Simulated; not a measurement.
**C₄H₁₂AlBClF: geometry relaxation (part 1 of 2)**

System: C₄H₁₂AlBClF.
Method: RKS PBE0-D4/def2-TZVP.

The geometry is a transition state displaced along its imaginary mode. The reaction was set up to form Al1–F6 and C2–B5 and to break Al1–C2 and B5–F6 (atoms counted from 1 in the order of the input); sticks are drawn by distance alone. Figures and captions count atoms from 1; the log counts them from 0 in places.

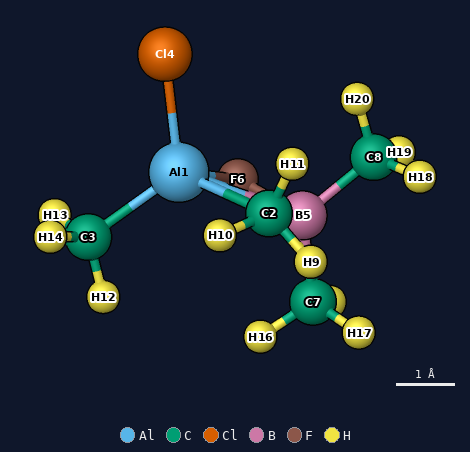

Fig. 1: The starting structure (ball-and-stick view, seen at a tilt; atoms are numbered from 1 in the order of the input). Sticks mark near contacts.

## The input
```yaml
crystal:
  periodic: [false, false, false]
  atoms:
    - {symbol: Al, position_ang: [-1.426417, -0.058475, -0.555201]}
    - {symbol: C, position_ang: [-0.261437, -1.064975, 0.825796]}
    - {symbol: C, position_ang: [-1.496169, -0.761900, -2.360657]}
    - {symbol: Cl, position_ang: [-3.231406, 0.463392, 0.427044]}
    - {symbol: B, position_ang: [0.599217, 0.516960, 0.480821]}
    - {symbol: F, position_ang: [-0.311446, 1.327720, -0.473796]}
    - {symbol: C, position_ang: [1.970116, 0.281013, -0.310763]}
    - {symbol: C, position_ang: [0.601421, 1.261992, 1.889435]}
    - {symbol: H, position_ang: [0.769215, -1.424103, 1.045273]}
    - {symbol: H, position_ang: [-0.674614, -1.962666, 0.279292]}
    - {symbol: H, position_ang: [-0.803934, -1.024187, 1.773756]}
    - {symbol: H, position_ang: [-0.504808, -1.020593, -2.742044]}
    - {symbol: H, position_ang: [-1.900939, 0.022357, -3.008888]}
    - {symbol: H, position_ang: [-2.143726, -1.634775, -2.476464]}
    - {symbol: H, position_ang: [2.440753, 1.243719, -0.561556]}
    - {symbol: H, position_ang: [1.841039, -0.263040, -1.254069]}
    - {symbol: H, position_ang: [2.700781, -0.270334, 0.289427]}
    - {symbol: H, position_ang: [1.157829, 0.694843, 2.641099]}
    - {symbol: H, position_ang: [1.083582, 2.245358, 1.816118]}
    - {symbol: H, position_ang: [-0.408958, 1.427595, 2.275378]}
basis:
  gaussian: {orbitals: def2-TZVP}
hamiltonian: {xc: pbe0, dispersion: d4}
relax: {f_tol: 0.005, max_steps: 200}
```

Hardware: 4 CPU threads, shared host.

Command:
```bash
dft run in.yaml --threads 4 --pin off --events-out ev --progress --plain --max-ram 41984MiB --backend cuda --devices 0, --max-vram 37GiB
```

## Output
```
Functional definition: PBE0
  name "PBE0"
  cite "Adamo & Barone, J. Chem. Phys. 110, 6158 (1999) doi:10.1063/1.478522"
  cite "Perdew, Burke & Ernzerhof, Phys. Rev. Lett. 77, 3865 (1996) doi:10.1103/PhysRevLett.77.3865"
  parent pbe
  parameter a = 0.25
  parameter kappa = 0.804
  parameter beta = 0.06672455060314922
  exchange = (1 - a)*pbe_x(kappa = kappa, mu = beta*pi^2/3) + a*exact_x
  correlation = pbe_c(beta = beta)
2120 factors; their error is unknown
mean field evaluation 1: about -26830.8005 eV, gradient 9.1e1 eV
mean field evaluation 2: about -26826.0326 eV, gradient 9.4e1 eV
mean field evaluation 4: about -26848.8204 eV, gradient 4.0e0 eV
mean field evaluation 8: about -26848.8555 eV, gradient 5.5e-2 eV
mean field evaluation 16: about -26848.8933 eV, gradient 3.1e-4 eV
mean field -26848.89328311 eV, -986.6786293206 hartree, gradient 4.8e-5 eV, S^2 0.000000; 0 other end points of the search recorded, 0 dependent functions left out
the calculation of the forces begins
reference -26848.89332406 eV, -986.6786308258 hartree; 40, 40 occupied and 292, 292 virtual orbitals, 2120 factors
relax step   1: F+E_penalty+E_count = -26849.34891418 eV  Δ(F+E_penalty+E_count) = +0.000e0 eV  max|allowed force component| = 7.337e-1 eV/Å  Δτ_max = 0.0000 Å  (28 SCF iters, accepted)
these checks for a lower state are left out or cut short: starts, cluster_reference, orbital_swaps, neighbouring_geometries, increment
2120 factors; their error is unknown
mean field -26848.97274367 eV, -986.6815494425 hartree, gradient 2.0e-5 eV, S^2 0.000000; 0 other end points of the search recorded, 0 dependent functions left out
[... from here on the field's lines of each further geometry are left out, up to the last ...]
relax step   2: F+E_penalty+E_count = -26849.42876199 eV  Δ(F+E_penalty+E_count) = -7.985e-2 eV  max|allowed force component| = 4.662e-1 eV/Å  Δτ_max = 0.1208 Å  (29 SCF iters, accepted)
relax step   3: F+E_penalty+E_count = -26849.47795471 eV  Δ(F+E_penalty+E_count) = -4.919e-2 eV  max|allowed force component| = 4.689e-1 eV/Å  Δτ_max = 0.1049 Å  (29 SCF iters, accepted)
relax step   4: F+E_penalty+E_count = -26849.50980133 eV  Δ(F+E_penalty+E_count) = -3.185e-2 eV  max|allowed force component| = 4.660e-1 eV/Å  Δτ_max = 0.1798 Å  (29 SCF iters, accepted)
relax step   5: F+E_penalty+E_count = -26849.53214042 eV  Δ(F+E_penalty+E_count) = -2.234e-2 eV  max|allowed force component| = 3.991e-1 eV/Å  Δτ_max = 0.0527 Å  (29 SCF iters, accepted)
relax step   6: F+E_penalty+E_count = -26849.54156952 eV  Δ(F+E_penalty+E_count) = -9.429e-3 eV  max|allowed force component| = 1.594e-1 eV/Å  Δτ_max = 0.0425 Å  (30 SCF iters, accepted)
relax step   7: F+E_penalty+E_count = -26849.54424054 eV  Δ(F+E_penalty+E_count) = -2.671e-3 eV  max|allowed force component| = 6.902e-2 eV/Å  Δτ_max = 0.0383 Å  (30 SCF iters, accepted)
relax step   8: F+E_penalty+E_count = -26849.54494204 eV  Δ(F+E_penalty+E_count) = -7.015e-4 eV  max|allowed force component| = 3.384e-2 eV/Å  Δτ_max = 0.0131 Å  (30 SCF iters, accepted)
relax step   9: F+E_penalty+E_count = -26849.54505668 eV  Δ(F+E_penalty+E_count) = -1.146e-4 eV  max|allowed force component| = 7.175e-3 eV/Å  Δτ_max = 0.0043 Å  (31 SCF iters, accepted)
relax step  10: F+E_penalty+E_count = -26849.54507507 eV  Δ(F+E_penalty+E_count) = -1.838e-5 eV  max|allowed force component| = 1.109e-2 eV/Å  Δτ_max = 0.0068 Å  (31 SCF iters, accepted)
relax step  11: F+E_penalty+E_count = -26849.54510565 eV  Δ(F+E_penalty+E_count) = -3.058e-5 eV  max|allowed force component| = 5.592e-3 eV/Å  Δτ_max = 0.0038 Å  (31 SCF iters, accepted)
relax step  12: F+E_penalty+E_count = -26849.54512134 eV  Δ(F+E_penalty+E_count) = -1.569e-5 eV  max|allowed force component| = 2.698e-3 eV/Å  Δτ_max = 0.0059 Å  (31 SCF iters, accepted)
relax step  13: F+E_penalty+E_count = -26849.54512896 eV  Δ(F+E_penalty+E_count) = -7.623e-6 eV  max|allowed force component| = 1.671e-3 eV/Å  Δτ_max = 0.0056 Å  (31 SCF iters, accepted)
relax step  14: F+E_penalty+E_count = -26849.54513713 eV  Δ(F+E_penalty+E_count) = -8.162e-6 eV  max|allowed force component| = 2.292e-3 eV/Å  Δτ_max = 0.0084 Å  (31 SCF iters, accepted)
the calculation of the forces begins
reference -26849.09187162 eV, -986.6859273138 hartree; 40, 40 occupied and 292, 292 virtual orbitals, 2120 factors
relax step  15: F+E_penalty+E_count = -26849.54514136 eV  Δ(F+E_penalty+E_count) = -4.233e-6 eV  max|allowed force component| = 3.554e-3 eV/Å  Δτ_max = 0.0086 Å  (31 SCF iters, accepted)
2120 factors; their error is unknown
mean field evaluation 128: about -26849.0611 eV, gradient 5.4e-1 eV
```

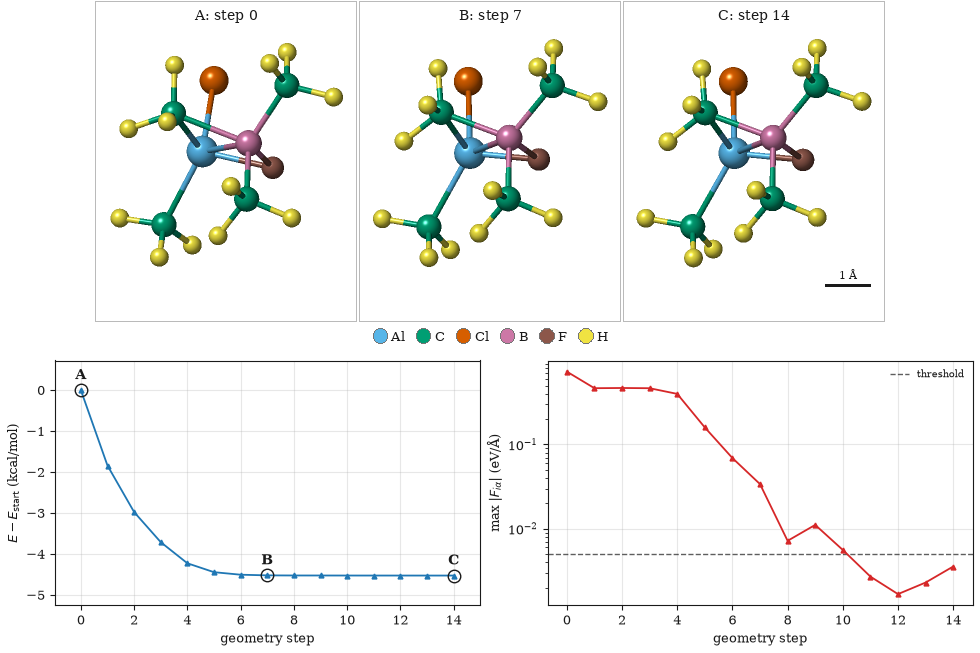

Fig. 2: Frames of the relaxation (ball-and-stick view, seen at a tilt) above the curves, on which the letters mark them (the first geometry is step 0 here and step 1 in the log).

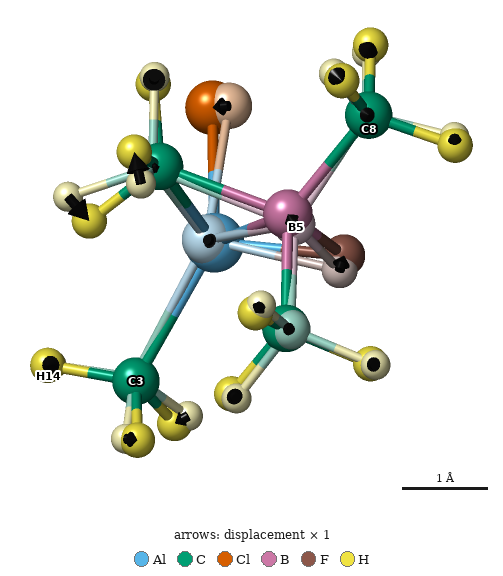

Fig. 3: Start (faint) and end (solid) with the displacements as black arrows, at true length (ball-and-stick view, seen at a tilt). The two geometries are laid on each other by the best rigid fit. The largest moves after the best rigid fit, 0.39 Å, are those of H9 and H10. By element the largest moves are H 0.39 Å, Cl 0.22 Å, F 0.21 Å, B 0.16 Å, C 0.16 Å, Al 0.15 Å. Among the contacts that change: B5–F6 1.549 → 1.739 Å, C2–B5 1.834 → 1.676 Å, Al1–B5 2.347 → 2.485 Å, Al1–C2 2.068 → 2.190 Å. Among the angles that change: Al1–C2–H9 144.1° → 164.4°, Al1–C2–H11 106.3° → 90.4°, B5–C2–H10 140.0° → 124.2°. Over 14 geometry steps the energy falls by 4.53 kcal/mol. Largest force component: 0.73 eV/Å at the start, 0.0036 eV/Å at the end. (Atoms are counted from 1 in the order of the input.)

```
mean field -26849.09183033 eV, -986.6859257967 hartree, gradient 2.4e-5 eV, S^2 0.000000; 1 other end points of the search recorded, 0 dependent functions left out
the calculation of the forces begins
reference -26849.09187162 eV, -986.6859273138 hartree; 40, 40 occupied and 292, 292 virtual orbitals, 2120 factors
Total energy: -26849.54518264 eV, -986.7025861867 hartree
Atom 0 at    -1.506021     0.051080    -0.625916 Å, force    -0.000625    -0.003554     0.001874 eV/Å
Atom 1 at    -0.260657    -0.983764     0.848527 Å, force     0.000391    -0.002943     0.000685 eV/Å
Atom 2 at    -1.419312    -0.758995    -2.375551 Å, force    -0.003211    -0.000112    -0.001597 eV/Å
Atom 3 at    -3.355118     0.292311     0.350682 Å, force     0.000151     0.000688    -0.001351 eV/Å
Atom 4 at     0.615636     0.425686     0.612943 Å, force     0.001585    -0.002546    -0.000058 eV/Å
Atom 5 at    -0.462114     1.397736    -0.345712 Å, force     0.001113     0.001504    -0.000483 eV/Å
Atom 6 at     1.866898     0.248727    -0.341421 Å, force    -0.000650     0.001887    -0.000945 eV/Å
Atom 7 at     0.750765     1.258921     1.947897 Å, force     0.000246     0.000612    -0.000523 eV/Å
Atom 8 at     0.559342    -1.494153     1.362545 Å, force    -0.000850     0.001195     0.000158 eV/Å
Atom 9 at    -0.476249    -1.722295     0.052505 Å, force     0.000352     0.001610     0.000765 eV/Å
Atom 10 at    -1.085222    -0.968722     1.567719 Å, force     0.000309    -0.000549    -0.000210 eV/Å
Atom 11 at    -0.389765    -0.907015    -2.711310 Å, force    -0.001103     0.000721     0.001116 eV/Å
Atom 12 at    -1.920322    -0.126901    -3.114712 Å, force     0.001384    -0.001195     0.000104 eV/Å
Atom 13 at    -1.924874    -1.728823    -2.390664 Å, force     0.001222     0.002555     0.000022 eV/Å
Atom 14 at     2.299927     1.217347    -0.604738 Å, force     0.000458    -0.000188    -0.000226 eV/Å
Atom 15 at     1.652280    -0.283282    -1.273609 Å, force     0.000157     0.000003     0.000512 eV/Å
Atom 16 at     2.650678    -0.317857     0.173788 Å, force    -0.000341     0.000276     0.000528 eV/Å
Atom 17 at     1.411226     0.742590     2.653438 Å, force    -0.000465    -0.000014    -0.000257 eV/Å
Atom 18 at     1.197025     2.238567     1.756628 Å, force    -0.000009     0.000039     0.000171 eV/Å
Atom 19 at    -0.204021     1.418745     2.456962 Å, force    -0.000114     0.000013    -0.000283 eV/Å
Dipole moment:     0.310794    -0.416590    -0.040734 e Å
```

## Trajectory as extended XYZ (Å, eV, eV/Å), 15 frames, from step=1 to step=15
```
20
Properties=species:S:1:pos:R:3:forces:R:3 step=1 energy=-26849.34891
Al   -1.4264   -0.0585   -0.5552   -0.5368  -0.0336  -0.3634
C    -0.2614   -1.0650    0.8258    0.5787  -0.6043   0.1829
C    -1.4962   -0.7619   -2.3607    0.0264   0.0701   0.0839
Cl   -3.2314    0.4634    0.4270    0.1709  -0.0804  -0.0157
B     0.5992    0.5170    0.4808    0.7337  -0.0235   0.4370
F    -0.3114    1.3277   -0.4738   -0.2842   0.0454  -0.1129
C     1.9701    0.2810   -0.3108   -0.1777   0.1043  -0.0004
C     0.6014    1.2620    1.8894    0.0386   0.0034  -0.1820
H     0.7692   -1.4241    1.0453   -0.7012   0.0788  -0.0793
H    -0.6746   -1.9627    0.2793    0.3244   0.6718   0.0288
H    -0.8039   -1.0242    1.7738    0.0283   0.1135  -0.0875
H    -0.5048   -1.0206   -2.7420    0.0089  -0.0114  -0.0074
H    -1.9009    0.0224   -3.0089    0.0051  -0.0231  -0.0428
H    -2.1437   -1.6348   -2.4765    0.0098   0.0081   0.0660
H     2.4408    1.2437   -0.5616   -0.1620  -0.1397   0.0734
H     1.8410   -0.2630   -1.2541    0.0118  -0.0006   0.0539
H     2.7008   -0.2703    0.2894   -0.0463  -0.0251   0.0136
H     1.1578    0.6948    2.6411   -0.0142  -0.0145   0.0070
H     1.0836    2.2454    1.8161   -0.0218  -0.1181  -0.0755
H    -0.4090    1.4276    2.2754    0.0077  -0.0211   0.0203
20
Properties=species:S:1:pos:R:3:forces:R:3 step=2 energy=-26849.42876
Al   -1.4398   -0.0585   -0.5737   -0.1810   0.1647  -0.1570
C    -0.2589   -1.0423    0.8233    0.3687  -0.1438   0.1347
C    -1.4844   -0.7685   -2.3725   -0.0053   0.0559   0.0274
Cl   -3.2265    0.4271    0.4428    0.0444  -0.0637  -0.0222
B     0.6060    0.5281    0.5060    0.1926  -0.4662   0.3051
F    -0.3349    1.3322   -0.4406   -0.2457   0.1474  -0.1798
C     1.9483    0.2738   -0.3079   -0.0769   0.1279  -0.0064
C     0.6298    1.2686    1.9079    0.0418   0.0368  -0.1238
H     0.7327   -1.4402    1.0820   -0.3024   0.0070  -0.0262
H    -0.6441   -1.8829    0.1939    0.1566   0.2588   0.0797
H    -0.8550   -1.0176    1.7391    0.0027   0.0191  -0.1054
H    -0.4879   -1.0187   -2.7469   -0.0019  -0.0035   0.0086
H    -1.9057   -0.0105   -3.0423    0.0154  -0.0481   0.0019
H    -2.1136   -1.6582   -2.4608    0.0042   0.0024   0.0199
H     2.4055    1.2354   -0.5690   -0.0077  -0.0573   0.0052
H     1.8017   -0.2776   -1.2433    0.0008   0.0019   0.0344
H     2.6847   -0.2758    0.2865   -0.0215  -0.0029   0.0049
H     1.1971    0.7012    2.6515    0.0004  -0.0010  -0.0029
H     1.1175    2.2448    1.8109   -0.0070  -0.0290   0.0070
H    -0.3723    1.4396    2.3132    0.0216  -0.0065  -0.0051
20
Properties=species:S:1:pos:R:3:forces:R:3 step=3 energy=-26849.47795
Al   -1.4583   -0.0392   -0.5909    0.0497   0.3026  -0.0195
C    -0.2616   -1.0242    0.8279    0.1324   0.1951   0.0497
C    -1.4702   -0.7689   -2.3774   -0.0204  -0.0078  -0.0300
Cl   -3.2486    0.3737    0.4390   -0.0190  -0.0301  -0.0186
B     0.6014    0.5113    0.5309    0.0047  -0.4689   0.2423
F    -0.3602    1.3498   -0.4053   -0.3262   0.0187  -0.1930
C     1.9235    0.2788   -0.3086   -0.0087  -0.0224  -0.0507
C     0.6711    1.2685    1.9155   -0.0112   0.0428   0.0185
H     0.6796   -1.4703    1.1500    0.0056  -0.0285   0.0421
H    -0.6041   -1.8145    0.1252    0.0413   0.0170   0.0313
H    -0.9353   -1.0144    1.6906    0.0567   0.0000  -0.1163
H    -0.4644   -1.0106   -2.7322   -0.0044   0.0059   0.0050
H    -1.9031   -0.0476   -3.0794    0.0212  -0.0399   0.0356
H    -2.0766   -1.6778   -2.4383    0.0129   0.0206   0.0002
H     2.3723    1.2398   -0.5750    0.0183   0.0086  -0.0069
H     1.7648   -0.2755   -1.2388    0.0205  -0.0160  -0.0237
H     2.6677   -0.2703    0.2757    0.0158  -0.0096   0.0001
H     1.2527    0.7030    2.6496    0.0038  -0.0006   0.0047
H     1.1667    2.2367    1.7936   -0.0068   0.0010   0.0145
H    -0.3172    1.4515    2.3478    0.0139   0.0115   0.0148
20
Properties=species:S:1:pos:R:3:forces:R:3 step=4 energy=-26849.50980
Al   -1.4972    0.0052   -0.6172    0.2017   0.4660   0.0685
C    -0.2387   -0.9632    0.8290   -0.3587  -0.3755   0.1861
C    -1.4436   -0.7679   -2.3826   -0.0531  -0.0942  -0.0948
Cl   -3.3140    0.2921    0.4057    0.0050  -0.0094  -0.0358
B     0.5858    0.4753    0.5776    0.3189  -0.0248   0.1409
F    -0.4240    1.3918   -0.3534   -0.3204  -0.2886  -0.1197
C     1.8773    0.2493   -0.3291   -0.0994   0.1398   0.0751
C     0.7183    1.2639    1.9523    0.0083   0.0250  -0.1546
H     0.6374   -1.4668    1.2572   -0.1912   0.0383  -0.0680
H    -0.5074   -1.6972    0.0291    0.0982   0.0359   0.2293
H    -1.0222   -0.9747    1.6070    0.2522  -0.0439  -0.2490
H    -0.4195   -0.9794   -2.7066   -0.0451   0.0354   0.0062
H    -1.9016   -0.1075   -3.1294    0.0549  -0.0584   0.1008
H    -2.0021   -1.7126   -2.4056    0.0467   0.0996  -0.0107
H     2.3176    1.2098   -0.6030    0.0795   0.0427  -0.0437
H     1.6941   -0.3044   -1.2561   -0.0282   0.0006   0.0117
H     2.6394   -0.3046    0.2294    0.0000   0.0108  -0.0028
H     1.3272    0.7042    2.6706   -0.0014  -0.0064  -0.0281
H     1.2198    2.2230    1.7926   -0.0181   0.0203   0.0419
H    -0.2465    1.4635    2.4325    0.0501  -0.0129  -0.0531
```

Cost: the PBE0-D4/def2-TZVP run behind this (20 atoms in its input) took 30 s of wall time on one NVIDIA H100 GPU, with 4 threads of AMD EPYC 7R13. The machine and GPU were shared with other jobs. The program was a development build.
